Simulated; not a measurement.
# ZrS: two normal modes frozen in, part 2 of 2

How does the energy of ZrS (Fm-3m, No. 225; 2 atoms in the cell) change over two coordinates at once? A grid of runs gives the map.

DFT PBE, scalar-relativistic, plane waves, PAW. The steps go on from the part before.

## Step 10: Grid point (−0.036 Å, 0.000 Å)

The COD entry's cell or inner coordinates are ideal or old and differ from later refinements, so a difference from it is no clean test against experiment.

Contents of input.yaml:

```yaml
crystal:
  lattice:
    - [0.0, 2.6142601006, 2.6142601006]
    - [2.6142601006, 0.0, 2.6142601006]
    - [2.6142601006, 2.6142601006, 0.0]
  atoms:
    - { symbol: Zr, position: [-0.002419819, 0.002419819, 0.002419819] }
    - { symbol: S, position: [0.5068853134, 0.4931146866, 0.4931146866] }
basis:
  ecutwfc: 420
kpoints:
  mp_grid: { grid: [14, 14, 14] }
hamiltonian:
  xc: pbe
scf:
  occupations: { method: gaussian, width: 0.15 }
output:
  forces: true
  stress: true
  eigenvalues: true
  write_density: true
  write_potential: true
  elf: true
  volumetric_format: npy
```

The run is started by

```
$ dft run input.yaml --threads 1 --pin off --max-ram 2048MiB --backend cpu --events-out ev --progress --plain --runs-dir out
```

What it wrote (excerpt; [...] marks lines left out):

```text
Warning: RAYON_NUM_THREADS=1 ignored (pool sized by the plan → 1); use --threads N
[...]
Pseudopotentials: kind: paw
Pseudopotential: Zr, paw, valence charge 12, recommended cutoff 420 eV (normal), Zr.paw
Pseudopotential: S, paw, valence charge 6, recommended cutoff 420 eV (normal), S.paw
Functional definition: PBE
[...]
Crystal: 2 atoms, lattice volume = 35.734 Å³
Basis set: ecut = 420 eV, 725 PW (Γ), exchange–correlation on 50×50×50 points (8 copies of the dense FFT grid, shifted against one another)
Bands: 13, of which v1, the nominal top of the filled ones, is band 9 counted from 1 (8 counted from 0)
Symmetry: 8 space group operations
Space group: I4mm (ITA 107), of the structure as read, at distance tolerance 3.3e-5 Å
k-points: 244 of 2744 (time reversal used)
[...]
SCF iter   1: F=—  HF=-5088.685713 eV  |F-HF|=—  |Δ(HF+E_count)|=         —  Δρ=1.63e-3  dr2=6.42e-4  ethr=1.77e-3  ⟨swp⟩=5.4  Hψ=39627  notcnv=0
[...]
SCF iter   6: F=-5088.683818 eV  HF=-5088.683818 eV  |F-HF|=5.38e-9  |Δ(HF+E_count)|=   1.22e-8  Δρ=5.78e-6  dr2=1.33e-8  ethr=5.56e-10  ⟨swp⟩=10.3  Hψ=23114  notcnv=0
[...]
SCF converged after 6 iterations
Free energy (F): -5088.683818 eV
[...]
E sigma→0 (E₀):  -5088.675749 eV
Entropy (-TS):   -0.016138 eV (-8.069 meV/atom)
Fermi energy:    14.819877 eV
[...]
--- Forces (eV/Å), atoms counted from 1 ---
  atom   1  Zr    -0.25164514    -0.00000000     0.00000000
  atom   2  S      0.25164809    -0.00000000     0.00000000
[...]
--- Stress (GPa, compression-positive) ---
        0.526800       0.000000       0.000000
        0.000000      -0.041187      -0.000000
        0.000000      -0.000000      -0.041187
  P = ⅓ Tr σ = 0.1481 GPa (1.481 kbar)
--- Band table (eV; the first three rows and the last of 244) ---
  k-point 0: bands = ["-35.1645", "-13.1348", "-13.1325", "-13.1325", "-1.1064", "11.2327", "11.2388", "11.2388", "13.4428", "13.4629", "13.4629", "14.1244", "14.1591", "16.7688", "21.9995", "27.0012", "27.0012"]
[...]
```

It took 16 s on 1 thread of AMD EPYC 7R43 (Zen 3), shared host; peak memory 0.5 GiB.

Axes a, b and c in the maps are those of this run's conventional cell (a, b, c = 3.697, 3.697, 5.229 Å).

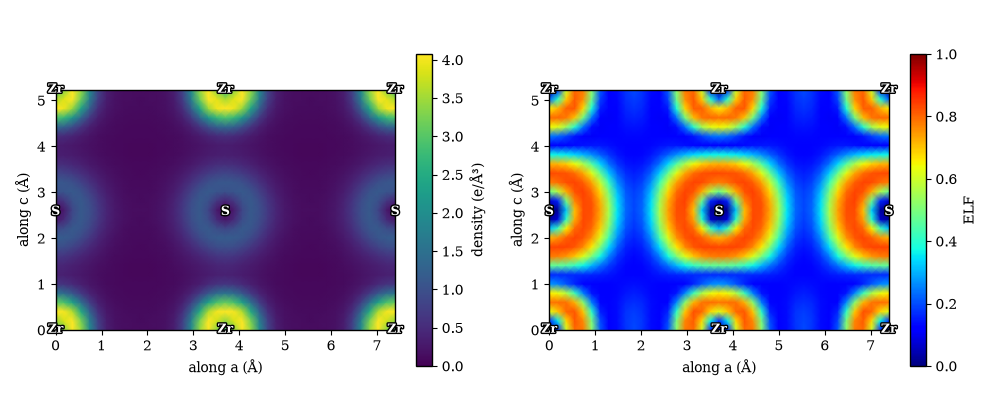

Density (left) and ELF (right) in a lattice plane of the grid's cell (edges 3.70 and 5.23 Å, at 0.000 of the third edge), which holds Zr and S. Only atoms in the plane are labelled. Both are smooth fields of the valence electrons: close to the nuclei they are not physical.

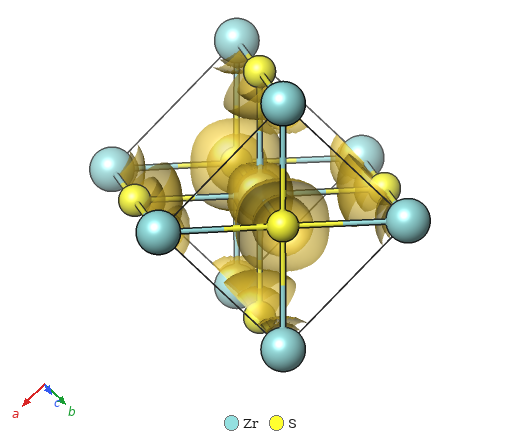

Surface of ELF = 0.78, drawn in one cell.

Maxima of ELF outside the ion cores: 0.84 in the shell around S, 0.8 Å from S.

Energy on the map's scale: 6 meV.

## Step 11: Changing settings: mp_grid.grid [7, 7, 7]

input.yaml, as its differences from that of step 10:

```diff
@@ -11,3 +11,3 @@
 kpoints:
-  mp_grid: { grid: [14, 14, 14] }
+  mp_grid: { grid: [7, 7, 7] }
 hamiltonian:
@@ -18,7 +18,3 @@
   forces: true
+  eigenvalues: true
   stress: true
-  eigenvalues: true
-  write_density: true
-  write_potential: true
-  elf: true
-  volumetric_format: npy
```

The run is started by

```
$ dft run input.yaml --threads 1 --pin off --max-ram 2048MiB --backend cpu --events-out ev --progress --plain --runs-dir out
```

What it wrote (excerpt; [...] marks lines left out):

```text
Warning: RAYON_NUM_THREADS=1 ignored (pool sized by the plan → 1); use --threads N
[...]
Pseudopotentials: kind: paw
Pseudopotential: Zr, paw, valence charge 12, recommended cutoff 420 eV (normal), Zr.paw
Pseudopotential: S, paw, valence charge 6, recommended cutoff 420 eV (normal), S.paw
Functional definition: PBE
[...]
Crystal: 2 atoms, lattice volume = 35.734 Å³
Basis set: ecut = 420 eV, 725 PW (Γ), exchange–correlation on 50×50×50 points (8 copies of the dense FFT grid, shifted against one another)
Bands: 13, of which v1, the nominal top of the filled ones, is band 9 counted from 1 (8 counted from 0)
Symmetry: 8 space group operations
Space group: I4mm (ITA 107), of the structure as read, at distance tolerance 3.3e-5 Å
k-points: 40 of 343 (time reversal used)
[...]
SCF iter   1: F=—  HF=-5088.698548 eV  |F-HF|=—  |Δ(HF+E_count)|=         —  Δρ=2.88e-3  dr2=2.86e-3  ethr=1.77e-3  ⟨swp⟩=5.4  Hψ=6474  notcnv=0
[...]
SCF iter   6: F=-5088.695973 eV  HF=-5088.695973 eV  |F-HF|=7.85e-10  |Δ(HF+E_count)|=   1.15e-7  Δρ=4.94e-6  dr2=7.61e-9  ethr=5.56e-10  ⟨swp⟩=6.9  Hψ=2848  notcnv=0
[...]
SCF converged after 6 iterations
Free energy (F): -5088.695973 eV
[...]
E sigma→0 (E₀):  -5088.688184 eV
Entropy (-TS):   -0.015578 eV (-7.789 meV/atom)
Fermi energy:    14.778007 eV
[...]
--- Forces (eV/Å), atoms counted from 1 ---
  atom   1  Zr    -0.23459768    -0.00000000     0.00000000
  atom   2  S      0.23458855    -0.00000000     0.00000000
[...]
--- Stress (GPa, compression-positive) ---
        0.611807       0.000000       0.000000
        0.000000      -0.028576      -0.000000
        0.000000      -0.000000      -0.028576
  P = ⅓ Tr σ = 0.1849 GPa (1.849 kbar)
--- Band table (eV; the first three rows and the last of 40) ---
  k-point 0: bands = ["-35.1994", "-13.1665", "-13.1642", "-13.1642", "-1.0986", "11.2405", "11.2469", "11.2469", "13.4311", "13.4513", "13.4513", "14.1108", "14.1456", "16.7699", "21.9971", "26.9943", "26.9943"]
[...]
```

It took 2.1 s on 1 thread of AMD EPYC 7R43 (Zen 3), shared host; peak memory 0.35 GiB.

```csv
run,ending,energy change,pressure (GPa),gap (eV),force (eV/Å),cycles,time
step 10,converged,0,0.1,0.00,0.25,6,16 s
variant,converged,-6.1 meV/atom,0.2,0.00,0.23,6,2.1 s
```

Changing the k-point mesh moves the energy by -6.1 meV/atom. The energy is not variational in the mesh, so the sign tells nothing. These settings are too coarse to quote as the system's properties.

## Step 12: Point (−0.108 Å, 0.000 Å)

Contents of input.yaml:

```yaml
crystal:
  lattice:
    - [0.0, 2.6142601006, 2.6142601006]
    - [2.6142601006, 0.0, 2.6142601006]
    - [2.6142601006, 2.6142601006, 0.0]
  atoms:
    - { symbol: Zr, position: [-0.0072594569, 0.0072594569, 0.0072594569] }
    - { symbol: S, position: [0.5206559401, 0.4793440599, 0.4793440599] }
basis:
  ecutwfc: 420
kpoints:
  mp_grid: { grid: [14, 14, 14] }
hamiltonian:
  xc: pbe
scf:
  occupations: { method: gaussian, width: 0.15 }
output:
  forces: true
  stress: true
  eigenvalues: true
```

The run is started by

```
$ dft run input.yaml --threads 1 --pin off --max-ram 2048MiB --backend cpu --events-out ev --progress --plain --runs-dir out
```

What it wrote (excerpt; [...] marks lines left out):

```text
[...]
SCF converged after 6 iterations
Free energy (F): -5088.631787 eV
[...]
E sigma→0 (E₀):  -5088.623205 eV
Entropy (-TS):   -0.017165 eV (-8.582 meV/atom)
Fermi energy:    14.789671 eV
[...]
--- Forces (eV/Å), atoms counted from 1 ---
  atom   1  Zr    -0.84211707    -0.00000000     0.00000000
  atom   2  S      0.84211568    -0.00000000     0.00000000
[...]
--- Stress (GPa, compression-positive) ---
        4.648820       0.000000       0.000000
        0.000000      -0.326136      -0.000000
        0.000000      -0.000000      -0.326136
  P = ⅓ Tr σ = 1.3322 GPa (13.322 kbar)
--- Band table (eV; the first three rows and the last of 244) ---
  k-point 0: bands = ["-35.1482", "-13.1374", "-13.1165", "-13.1165", "-1.1041", "11.0456", "11.0885", "11.0885", "13.4667", "13.6352", "13.6352", "14.1452", "14.4354", "16.7374", "21.8856", "26.9797", "26.9797"]
[...]
```

It took 9.8 s on 1 thread of AMD EPYC 7R43 (Zen 3), shared host; peak memory 0.51 GiB.

That is 58 meV from the zero.

## Step 13: The run at (−0.108 Å, −0.072 Å)

input.yaml, as its differences from that of step 12:

```diff
@@ -6,4 +6,4 @@
   atoms:
-    - { symbol: Zr, position: [-0.0072594569, 0.0072594569, 0.0072594569] }
-    - { symbol: S, position: [0.5206559401, 0.4793440599, 0.4793440599] }
+    - { symbol: Zr, position: [-0.002419819, 0.002419819, 0.0120990949] }
+    - { symbol: S, position: [0.5068853134, 0.4931146866, 0.4655734332] }
 basis:
```

The run is started by

```
$ dft run input.yaml --threads 1 --pin off --max-ram 2048MiB --backend cpu --events-out ev --progress --plain --runs-dir out
```

What it wrote (excerpt; [...] marks lines left out):

```text
[...]
SCF converged after 6 iterations
Free energy (F): -5088.607993 eV
[...]
E sigma→0 (E₀):  -5088.599774 eV
Entropy (-TS):   -0.016437 eV (-8.219 meV/atom)
Fermi energy:    14.776400 eV
[...]
--- Forces (eV/Å), atoms counted from 1 ---
  atom   1  Zr    -0.82898563    -0.50933158     0.00000000
  atom   2  S      0.82898406     0.50932965     0.00000000
[...]
--- Stress (GPa, compression-positive) ---
        4.408899      -0.770785       0.000000
       -0.770785       1.678031       0.000000
        0.000000       0.000000      -0.432618
  P = ⅓ Tr σ = 1.8848 GPa (18.848 kbar)
--- Band table (eV; the first three rows and the last of 744) ---
  k-point 0: bands = ["-35.1398", "-13.1286", "-13.1168", "-13.1092", "-1.1035", "10.9738", "11.0089", "11.0271", "13.4307", "13.6773", "13.7546", "14.2705", "14.4881", "16.7211", "21.8292", "26.9706", "27.0363"]
[...]
```

It took 33 s on 1 thread of AMD EPYC 7R43 (Zen 3), shared host; peak memory 0.82 GiB.

Energy on the map's scale: 82 meV.

## Step 14: The run at (−0.072 Å, −0.036 Å)

input.yaml, as its differences from that of step 13:

```diff
@@ -6,4 +6,4 @@
   atoms:
-    - { symbol: Zr, position: [-0.002419819, 0.002419819, 0.0120990949] }
-    - { symbol: S, position: [0.5068853134, 0.4931146866, 0.4655734332] }
+    - { symbol: Zr, position: [-0.002419819, 0.002419819, 0.0072594569] }
+    - { symbol: S, position: [0.5068853134, 0.4931146866, 0.4793440599] }
 basis:
```

The run is started by

```
$ dft run input.yaml --threads 1 --pin off --max-ram 2048MiB --backend cpu --events-out ev --progress --plain --runs-dir out
```

What it wrote (excerpt; [...] marks lines left out):

```text
[...]
SCF converged after 6 iterations
Free energy (F): -5088.658978 eV
[...]
E sigma→0 (E₀):  -5088.650652 eV
Entropy (-TS):   -0.016652 eV (-8.326 meV/atom)
Fermi energy:    14.804949 eV
[...]
--- Forces (eV/Å), atoms counted from 1 ---
  atom   1  Zr    -0.52617646    -0.24655887     0.00000000
  atom   2  S      0.52617523     0.24655800     0.00000000
[...]
--- Stress (GPa, compression-positive) ---
        2.021302      -0.241360       0.000000
       -0.241360       0.365128       0.000000
        0.000000       0.000000      -0.184870
  P = ⅓ Tr σ = 0.7339 GPa (7.339 kbar)
--- Band table (eV; the first three rows and the last of 744) ---
  k-point 0: bands = ["-35.1563", "-13.1337", "-13.1267", "-13.1245", "-1.1051", "11.1382", "11.1575", "11.1624", "13.4406", "13.5472", "13.5651", "14.1620", "14.2800", "16.7528", "21.9416", "26.9904", "27.0075"]
[...]
```

Wall time 35 s (1 thread of AMD EPYC 7R43 (Zen 3), shared host); peak memory 0.82 GiB.

Energy on the map's scale: 31 meV.

## Step 15: The run at (−0.072 Å, 0.000 Å)

input.yaml, as its differences from that of step 14:

```diff
@@ -6,4 +6,4 @@
   atoms:
-    - { symbol: Zr, position: [-0.002419819, 0.002419819, 0.0072594569] }
-    - { symbol: S, position: [0.5068853134, 0.4931146866, 0.4793440599] }
+    - { symbol: Zr, position: [-0.004839638, 0.004839638, 0.004839638] }
+    - { symbol: S, position: [0.5137706267, 0.4862293733, 0.4862293733] }
 basis:
```

The run is started by

```
$ dft run input.yaml --threads 1 --pin off --max-ram 2048MiB --backend cpu --events-out ev --progress --plain --runs-dir out
```

What it wrote (excerpt; [...] marks lines left out):

```text
[...]
SCF converged after 6 iterations
Free energy (F): -5088.664903 eV
[...]
E sigma→0 (E₀):  -5088.656538 eV
Entropy (-TS):   -0.016730 eV (-8.365 meV/atom)
Fermi energy:    14.807609 eV
[...]
--- Forces (eV/Å), atoms counted from 1 ---
  atom   1  Zr    -0.52903207    -0.00000000     0.00000000
  atom   2  S      0.52903065    -0.00000000     0.00000000
[...]
--- Stress (GPa, compression-positive) ---
        2.076370       0.000000       0.000000
        0.000000      -0.148945       0.000000
        0.000000       0.000000      -0.148945
  P = ⅓ Tr σ = 0.5928 GPa (5.928 kbar)
--- Band table (eV; the first three rows and the last of 244) ---
  k-point 0: bands = ["-35.1586", "-13.1358", "-13.1267", "-13.1267", "-1.1052", "11.1585", "11.1803", "11.1803", "13.4518", "13.5301", "13.5301", "14.1322", "14.2673", "16.7569", "21.9560", "26.9930", "26.9930"]
[...]
```

Run time: 13 s. Hardware: 1 thread of AMD EPYC 7R43 (Zen 3), shared host; peak memory 0.5 GiB.

That is 25 meV from the zero.

## Step 16: The map

21 points were computed, 100 more follow by symmetry. Energies in meV, from the relaxed high-symmetry cell:

| amplitude of mode 5 (240 cm⁻¹), largest displacement (Å) ↓, amplitude of mode 4 (240 cm⁻¹), largest displacement (Å) → | −0.180 | −0.144 | −0.108 | −0.072 | −0.036 | 0.000 | 0.036 | 0.072 | 0.108 | 0.144 | 0.180 |
| --- | --- | --- | --- | --- | --- | --- | --- | --- | --- | --- | --- |
| 0.180 | 359 | 286 | 235 | 203 | 185 | 180 | 185 | 203 | 235 | 286 | 359 |
| 0.144 | 286 | 213 | 163 | 131 | 114 | 108 | 114 | 131 | 163 | 213 | 286 |
| 0.108 | 235 | 163 | 114 | 82 | 64 | 58 | 64 | 82 | 114 | 163 | 235 |
| 0.072 | 203 | 131 | 82 | 49 | 31 | 25 | 31 | 49 | 82 | 131 | 203 |
| 0.036 | 185 | 114 | 64 | 31 | 12 | 6 | 12 | 31 | 64 | 114 | 185 |
| 0.000 | 180 | 108 | 58 | 25 | 6 | 0 | 6 | 25 | 58 | 108 | 180 |
| −0.036 | 185 | 114 | 64 | 31 | 12 | 6 | 12 | 31 | 64 | 114 | 185 |
| −0.072 | 203 | 131 | 82 | 49 | 31 | 25 | 31 | 49 | 82 | 131 | 203 |
| −0.108 | 235 | 163 | 114 | 82 | 64 | 58 | 64 | 82 | 114 | 163 | 235 |
| −0.144 | 286 | 213 | 163 | 131 | 114 | 108 | 114 | 131 | 163 | 213 | 286 |
| −0.180 | 359 | 286 | 235 | 203 | 185 | 180 | 185 | 203 | 235 | 286 | 359 |

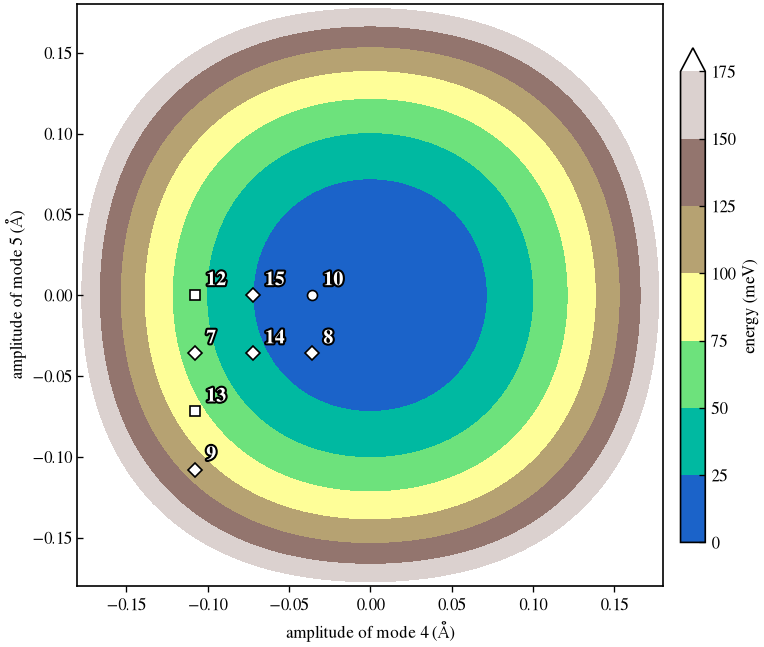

The map; numbers mark the steps of this session that print a point's run. Drawn: filled contours, one colour for all values above the top of the scale.

The largest force on an atom (eV/Å) at each point:

```csv
"amplitude of mode 5 (240 cm⁻¹), largest displacement (Å) ↓, amplitude of mode 4 (240 cm⁻¹), largest displacement (Å) →",−0.180,−0.144,−0.108,−0.072,−0.036,0.000,0.036,0.072,0.108,0.144,0.180
0.180,2.48,2.16,1.94,1.80,1.75,1.73,1.75,1.80,1.94,2.16,2.48
0.144,2.16,1.75,1.48,1.32,1.25,1.23,1.25,1.32,1.48,1.75,2.16
0.108,1.94,1.48,1.17,0.97,0.87,0.84,0.87,0.97,1.17,1.48,1.94
0.072,1.80,1.32,0.97,0.73,0.58,0.53,0.58,0.73,0.97,1.32,1.80
0.036,1.75,1.25,0.87,0.58,0.35,0.25,0.35,0.58,0.87,1.25,1.75
0.000,1.73,1.23,0.84,0.53,0.25,0.00,0.25,0.53,0.84,1.23,1.73
−0.036,1.75,1.25,0.87,0.58,0.35,0.25,0.35,0.58,0.87,1.25,1.75
−0.072,1.80,1.32,0.97,0.73,0.58,0.53,0.58,0.73,0.97,1.32,1.80
−0.108,1.94,1.48,1.17,0.97,0.87,0.84,0.87,0.97,1.17,1.48,1.94
−0.144,2.16,1.75,1.48,1.32,1.25,1.23,1.25,1.32,1.48,1.75,2.16
−0.180,2.48,2.16,1.94,1.80,1.75,1.73,1.75,1.80,1.94,2.16,2.48
```

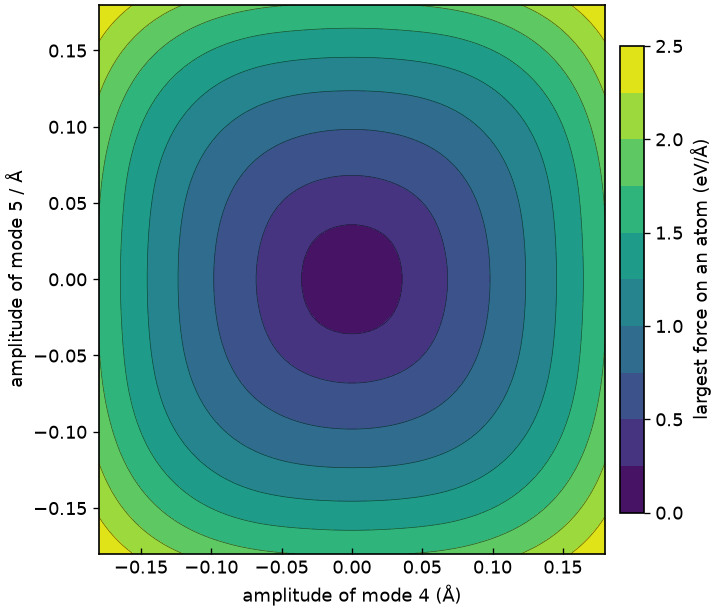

The largest force on an atom over the grid. The picture shows filled contours. Between grid points the surface is interpolated.

## Step 17: Summary of results

The summary covers parts 1 to 2. Changes of volume or cell count from the first structure of part 1.

```
                                                               quantity                                                                                 value
                                            relaxed cell (conventional)             a = 5.229 Å, b = 5.229 Å, c = 5.229 Å, α = 90.00°, β = 90.00°, γ = 90.00°
                                                   space group (0.01 Å)                                                                       Fm-3m (No. 225)
                                                                 volume                                                                         17.87 Å³/atom
formation energy (elements from runs with the same settings, not shown)                                                                         -1.39 eV/atom
                                                           lowest point                                                             (0.000 Å, 0.000 Å), 0 meV
                                                 highest computed point                                        (−0.180 Å, −0.180 Å), 359 meV above the lowest
                                                                  modes                                                                  6 from 0 to 240 cm⁻¹
                                        largest force on an atom (eV/Å)  0.00 at (0.000 Å, 0.000 Å) to 2.48 at (−0.180 Å, −0.180 Å); 0.00 at the lowest point
                                                    time for all points                                                        9 min on 1 thread, shared host
             step 11, run with mp_grid.grid [7, 7, 7] (against step 10)                                                                         -6.1 meV/atom
```

In words: The cell shrank by 1.2 % in volume on relaxing. The start is a reported cell, which holds thermal expansion that this zero-temperature run lacks. No mode of this cell is imaginary beyond 10 cm⁻¹; other wave vectors were not probed. The lowest computed point is at (0.000 Å, 0.000 Å), which is the relaxed high-symmetry cell itself. The grid shows no other well, apart from its symmetry copies. The highest computed point, (−0.180 Å, −0.180 Å), lies 359 meV above the lowest. Round the minimum the two coordinates are nearly uncoupled.
